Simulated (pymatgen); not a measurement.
# CaMn₂O₄ seen with X-rays and with neutrons

CaMn₂O₄ in the orthorhombic space group Cmcm, with a = 3.147 Å, b = 10.142 Å and c = 9.794 Å (computed by DFT). The two patterns below are simulations from the same structure, for Mo Kα radiation (0.7107 Å) and neutrons of 1.909 Å (without magnetic scattering). The axis d doesn’t depend on the wavelength, so lines of the same planes stand at the same place.

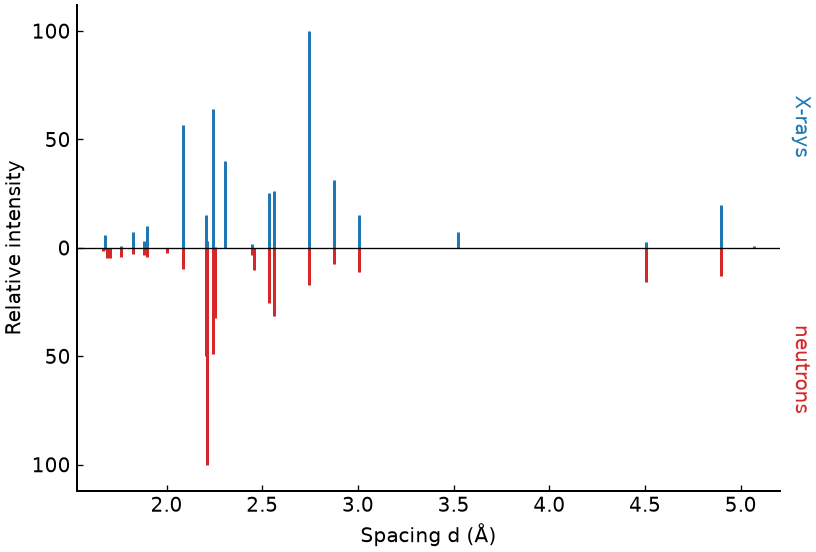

In the range that both cover, (023) (d = 2.745 Å) is the strongest line with X-rays and (113) (d = 2.211 Å) with neutrons. (113) goes from 3 % with X-rays to 100 % with neutrons. (023) goes from 100 % with X-rays to 17 % with neutrons. X-rays scatter from electrons, so Mn with 25 of them outweighs O with 8, and the atoms' scattering falls off towards small d. Neutrons scatter from nuclei, without such a fall-off, and with scattering lengths that have nothing to do with the number of electrons: −3.7 fm for Mn, 4.7 fm for Ca and 5.8 fm for O. The negative sign of Mn means a phase opposite to that of the other nuclei. The X-ray pattern was computed with B factors of 0.8 to 1.3 Å², the neutron pattern with B factors of 0.3 to 0.6 Å². Both patterns are scaled to their strongest line in the range shown; lines under about 1 % are missing. The run says nothing on whether this crystal structure is the stable one.

Run times and hardware (pymatgen, CaMn2O4), all on 1 thread of Arm Neoverse N1, shared host:

| run | wall time |
| --- | --- |
| X-ray powder pattern | 2.8 s |
| neutron powder pattern | 2.8 s |
